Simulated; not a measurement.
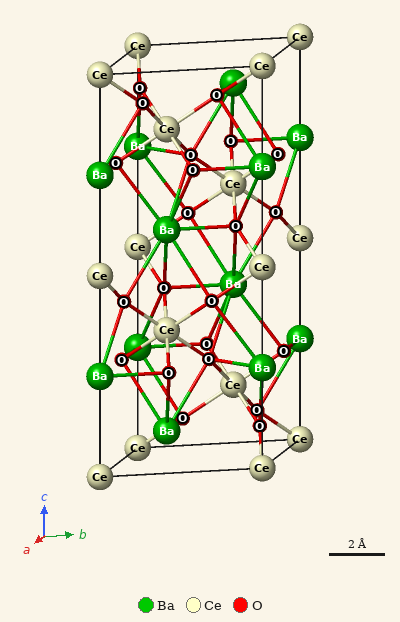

**Figure 1.** The structure (ball-and-stick view of the cell 3 times as large as that of the calculation, set on its symmetry axes, seen slightly off an axis).

## BaCeO3: single-point calculation

BaCeO3 (R-3c, 10 atoms in the cell), computed with DFT PBEsol, scalar-relativistic, plane waves, PAW, no spin polarisation.

The structure derives from an entry of the Crystallography Open Database. It belongs to a series of runs on one base structure; here: band edges sought over the zone.

### Output
```
band count auto-derived: 59 (N_el = 80.0; filled up to band 40; 50 by the electrons, moments and atoms)
Engine: dft, aarch64-unknown-linux-gnu
Pseudopotentials: kind: paw
Pseudopotential: Ba, paw, valence charge 10, recommended cutoff 420 eV (normal), Ba.paw
Pseudopotential: Ce, paw, valence charge 12, recommended cutoff 420 eV (normal), Ce.paw
Pseudopotential: O, paw, valence charge 6, recommended cutoff 420 eV (normal), O.paw
Functional definition: PBEsol
  exchange = pbesol_x
  correlation = pbesol_c
Crystal: 10 atoms, lattice volume = 167.766 Å³
Basis set: ecut = 420 eV, 3275 PW (Γ), exchange–correlation on 90×90×90 points (8 copies of the dense FFT grid, shifted against one another)
Bands: 59, of which v1, the nominal top of the filled ones, is band 40 counted from 1 (39 counted from 0)
Symmetry: 12 space group operations
Space group: R-3c (ITA 167), of the structure as read, at distance tolerance 5.5e-5 Å
k-points: 32 of 216
Non-local potential: Ba, projectors of the file, l = 0: 3, l = 1: 2, l = 2: 2, l = 3: 2
Non-local potential: Ce, projectors of the file, l = 0: 3, l = 1: 2, l = 2: 2, l = 3: 3
Non-local potential: O, projectors of the file, l = 0: 2, l = 1: 2, l = 2: 1
PAW form: soft (Blöchl's): semilocal exchange-correlation on the pseudo side does not see the compensation charge
PAW frozen core: Ba, regenerated for the run's functional, and the local potential with it (the file was generated under x = pbe(κ = 0.804, μ = 0.2195149727645171), c = pbe(β = 0.06672455060314922))
PAW frozen core: Ce, regenerated for the run's functional, and the local potential with it (the file was generated under x = pbe(κ = 0.804, μ = 0.2195149727645171), c = pbe(β = 0.06672455060314922))
PAW frozen core: O, regenerated for the run's functional, and the local potential with it (the file was generated under x = pbe(κ = 0.804, μ = 0.2195149727645171), c = pbe(β = 0.06672455060314922))
PAW one-centre angular grid: Ba, 194 points (default); XC on 64 Gauss nodes
PAW one-centre angular grid: Ce, 590 points (default); XC on 64 Gauss nodes
PAW one-centre angular grid: O, 110 points (default); XC on 64 Gauss nodes
Initial density: superposition of atomic densities (neutral atoms: chi_scale 0, normalization atom), corrected by the library's trained network
Initial wavefunctions: pseudopotential atomic-orbital guess
Functional: x = pbesol(κ = 0.804, μ = 0.12345679012345678), c = pbesol(β = 0.046)
SCF iter   1: F=—  HF=-28076.808526 eV  |F-HF|=—  |Δ(HF+E_count)|=         —  Δρ=1.54e-2  dr2=3.60e-1  ethr=1.77e-3  ⟨swp⟩=7.9  Hψ=8802  notcnv=0  defer=1
preconditioner: auto → Resta (q_TF=auto, 2.412 Å⁻¹)  ε∞=5.8  [insulator: Δε(μ)=2.176 eV  Ē_g=11.059 eV  σ=0.020 eV  W_gap=1.00  n_scr=50 (ndim 8)  ℏωp=24.3 eV  f_vac=0.002  D(μ)=0.00/eV (n_scr^D=0)  ε∞_Penn≈5.8]
SCF iter   2: F=—  HF=-28076.733286 eV  |F-HF|=—  |Δ(HF+E_count)|=   7.52e-2  Δρ=2.78e-3  dr2=1.40e-2  ethr=4.50e-4  ⟨swp⟩=2.1  Hψ=3229  notcnv=0  defer=273
SCF iter   3: F=—  HF=-28076.731198 eV  |F-HF|=—  |Δ(HF+E_count)|=   2.09e-3  Δρ=1.19e-3  dr2=1.64e-3  ethr=1.75e-5  ⟨swp⟩=2.0  Hψ=3121  notcnv=0  defer=275
SCF iter   4: F=—  HF=-28076.731151 eV  |F-HF|=—  |Δ(HF+E_count)|=   4.74e-5  Δρ=1.45e-4  dr2=4.34e-5  ethr=2.05e-6  ⟨swp⟩=2.6  Hψ=2982  notcnv=0  defer=275
SCF iter   5: F=—  HF=-28076.731299 eV  |F-HF|=—  |Δ(HF+E_count)|=   1.48e-4  Δρ=5.18e-5  dr2=4.70e-6  ethr=5.42e-8  ⟨swp⟩=2.1  Hψ=2799  notcnv=0  defer=275
SCF iter   6: F=—  HF=-28076.731300 eV  |F-HF|=—  |Δ(HF+E_count)|=   1.14e-6  Δρ=9.46e-6  dr2=2.06e-7  ethr=5.87e-9  ⟨swp⟩=2.0  Hψ=2365  notcnv=0  defer=275
SCF iter   7: F=-28076.731300 eV  HF=-28076.731300 eV  |F-HF|=1.10e-9  |Δ(HF+E_count)|=   2.66e-8  Δρ=1.39e-6  dr2=3.05e-9  ethr=1.25e-10  ⟨swp⟩=11.7  Hψ=9046  notcnv=0
SCF 1 converged in 7 iterations: F = -28076.731300 eV  dr2 = 3.05e-9
  greatest PAW one-centre occupation: 0.989 electrons in one spin orbital (limit 2), on the Ce atom at site 3 (counted from 0), in its partial waves of l = 0
NSCF: frozen V_eff on 32 k-points
NSCF: frozen V_eff on 32 k-points
NSCF: frozen V_eff on 32 k-points
NSCF: frozen V_eff on 32 k-points
NSCF: frozen V_eff on 4 k-points
NSCF: frozen V_eff on 5 k-points
NSCF: frozen V_eff on 3 k-points
NSCF: frozen V_eff on 3 k-points
NSCF: frozen V_eff on 3 k-points
SCF converged after 7 iterations
Free energy (F): -28076.731300 eV
Harris-Foulkes:  -28076.731300 eV  (|F-HF|=1.10e-9)
Internal energy: -28076.731300 eV  (E = F + TS)
E sigma→0 (E₀):  -28076.731300 eV
Fermi energy:    10.333208 eV
--- Per-component energies (eV) ---
  E_band       = -39.828411
  E_kinetic    = 2163.525346
  E_local      = -3330.076287  (includes V_loc(G=0)·N_el)
  E_nonlocal   = 284.818472
  E_hartree    = 1199.340147
  E_xc         = -1233.924599
  E_vxc        = -1351.405492  (∫ρ·V_xc dr)
  E_paw        = -21956.251835  (= ΣΔE_a)
  E_vpaw       = -205.384573  (= ΣTr[D̂ρ^β])
  E_aug_tail   = 0.014485  (compensation charges beyond the density's cutoff)
  E_ewald      = -5205.144215
  E_core_change = 0.967185  (= ΣΔE_core)
  E_smearing   = -0.000000  (= −TS)
  E_closure    = -0.000000  (closes the sum)
  Σ components = -28076.731300   (vs F -28076.731300, Δ=0.00e0)
--- Forces (eV/Å), atoms counted from 1 ---
  atom   1  Ba     0.00000000     0.00000000     0.00000000
  atom   2  Ba    -0.00000000     0.00000000     0.00000000
  atom   3  Ce     0.00000000     0.00000000    -0.00000000
  atom   4  Ce     0.00000000     0.00000000     0.00000000
  atom   5  O     -0.00025292     0.00000000     0.00000000
  atom   6  O      0.00012646     0.00021903     0.00000000
  atom   7  O      0.00012646    -0.00021903    -0.00000000
  atom   8  O      0.00025292     0.00000000     0.00000000
  atom   9  O     -0.00012646    -0.00021903    -0.00000000
  atom  10  O     -0.00012646     0.00021903     0.00000000
  max |Σ_I F_I| component: 8.02e-18 eV/Å
--- Stress (GPa, compression-positive) ---
       -0.017431       0.000000       0.000000
        0.000000      -0.017431      -0.000000
        0.000000      -0.000000      -0.003505
  P = ⅓ Tr σ = -0.0128 GPa (-0.128 kbar)
--- Band table (eV; the first three rows and the last of 32) ---
  k-point 0: bands = ["-22.9415", "-22.8566", "-16.0532", "-15.9777", "-8.7332", "-8.7332", "-8.5957", "-6.8420", "-6.8420", "-6.4016", "-6.1316", "-6.1316", "-6.1176", "-2.8967", "-2.8399", "-2.8399", "-1.6073", "-1.4284", "-1.4284", "-1.1832", "-0.9967", "-0.9967", "6.0506", "6.0506", "6.9044", "6.9226", "6.9226", "7.3952", "7.8387", "7.9520", "7.9520", "8.1461", "8.1583", "8.1583", "8.4657", "8.4657", "8.5022", "9.0246", "9.2062", "9.2062", "11.4601", "11.5252", "11.5645", "11.5645", "11.6173", "11.6369", "11.6445", "11.6445", "11.9741", "11.9741", "12.0091", "12.6546", "12.6546", "12.8264", "13.5554", "13.9567", "13.9567", "14.3503", "14.3503"]
  k-point 1: bands = ["-22.9357", "-22.8622", "-16.0496", "-15.9829", "-8.6727", "-8.6649", "-8.5409", "-7.2227", "-7.1996", "-6.9581", "-5.6859", "-5.6511", "-5.5497", "-3.0835", "-2.9953", "-2.9851", "-1.5651", "-1.3946", "-1.3428", "-1.1920", "-1.0281", "-0.9989", "6.2409", "6.2568", "6.7599", "6.9209", "6.9291", "7.4645", "7.7469", "7.7516", "7.9070", "7.9826", "8.1336", "8.1396", "8.4063", "8.4424", "8.4904", "8.9002", "9.0398", "9.1074", "11.4666", "11.5160", "11.5775", "11.5854", "11.6308", "11.6971", "11.7004", "11.7135", "11.9113", "11.9287", "11.9673", "12.5482", "12.5678", "12.6784", "13.8212", "14.1660", "14.2071", "14.5542", "14.5868"]
  k-point 2: bands = ["-22.9199", "-22.8775", "-16.0379", "-15.9980", "-8.4744", "-8.4660", "-8.3713", "-7.7249", "-7.6864", "-7.5813", "-4.9827", "-4.8789", "-4.8231", "-3.5781", "-3.4384", "-3.4226", "-1.4676", "-1.3372", "-1.2153", "-1.1848", "-1.0700", "-0.9839", "6.5445", "6.7509", "6.7510", "6.9898", "6.9969", "7.2608", "7.3920", "7.4754", "7.7536", "7.9929", "8.0189", "8.1539", "8.1769", "8.3489", "8.5232", "8.6289", "8.6376", "8.8855", "11.4780", "11.4991", "11.6145", "11.6335", "11.6859", "11.7683", "11.8008", "11.8334", "11.8819", "11.8897", "11.9316", "12.3198", "12.3622", "12.3907", "14.3089", "14.5520", "14.8006", "15.1356", "15.2339"]
  k-point 31: bands = ["-22.8985", "-22.8985", "-16.0187", "-16.0187", "-8.1761", "-8.1761", "-8.1761", "-8.1761", "-7.9889", "-7.9889", "-4.1672", "-4.1672", "-4.1672", "-4.1672", "-4.1112", "-4.1112", "-1.1784", "-1.1784", "-1.1780", "-1.1780", "-1.1780", "-1.1780", "6.8054", "6.8054", "7.2043", "7.2043", "7.2043", "7.2043", "7.4345", "7.4345", "7.4345", "7.4345", "7.9040", "7.9040", "8.3934", "8.3934", "8.3934", "8.3934", "8.4765", "8.4765", "11.4849", "11.4849", "11.6906", "11.6906", "11.6906", "11.6906", "11.8164", "11.8164", "12.0403", "12.0403", "12.0403", "12.0403", "12.1459", "12.1459", "15.0303", "15.0303", "15.0303", "15.0303", "15.2664"]
```

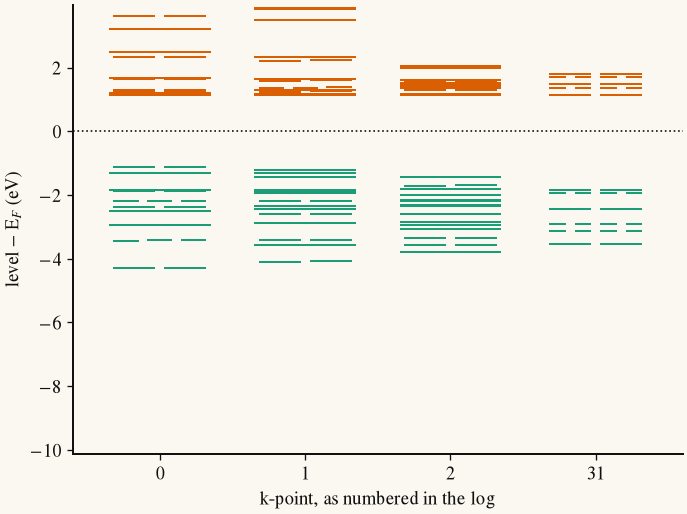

**Figure 2.** Kohn–Sham levels near the Fermi level (dotted) at the few k-points that the log prints; levels within 0.02 eV of each other stand side by side. Among these points the highest filled and lowest empty levels are 2.25 eV apart, which is the gap on the mesh.

The run was set up as follows.

### The input
```yaml
crystal:
  lattice:
    - [3.1146903775, 1.7982673279, 4.9921002909]
    - [-3.1146903775, 1.7982673279, 4.9921002909]
    - [0.0, -3.5965346558, 4.9921002909]
  atoms:
    - { symbol: Ba, position: [0.75, 0.75, 0.75] }
    - { symbol: Ba, position: [0.25, 0.25, 0.25] }
    - { symbol: Ce, position: [0.0, 0.0, 0.0] }
    - { symbol: Ce, position: [0.5, 0.5, 0.5] }
    - { symbol: O, position: [0.3244463991, 0.1755536009, 0.75] }
    - { symbol: O, position: [0.1755536009, 0.75, 0.3244463991] }
    - { symbol: O, position: [0.75, 0.3244463991, 0.1755536009] }
    - { symbol: O, position: [0.6755536009, 0.8244463991, 0.25] }
    - { symbol: O, position: [0.8244463991, 0.25, 0.6755536009] }
    - { symbol: O, position: [0.25, 0.6755536009, 0.8244463991] }
basis:
  ecutwfc: 420
  xc_grid: 2
kpoints:
  mp_grid: { grid: [6, 6, 6] }
  band_path: { path: [VBM, CBM], npoints: 2 }
hamiltonian:
  xc: pbesol
scf:
  occupations: { method: gaussian, width: 0.02 }
output:
  forces: true
  stress: true
  eigenvalues: true
```

Launched with:
```bash
dft run input.yaml --threads 8 --pin off --max-ram 14336MiB --backend cpu --events-out ev --progress --plain --runs-dir out
```

### Summary

- outcome: converged
- space group (tolerance 0.01 Å): R-3c (167)
- electrons treated: 80
- free energy: −28076.7313 eV
- Fermi energy: 10.333 eV
- gap on the k-point mesh: 2.25 eV
- gap on the band path: 2.25 eV
- pressure: −0.01 GPa
- largest force (length of the vector): under 0.001 eV/Å
- hardware: 8 threads of Arm Neoverse V1, 24 GiB of memory available, shared host
- wall time: 9 s (CPU time 64 s)
- peak memory: 0.93 GiB
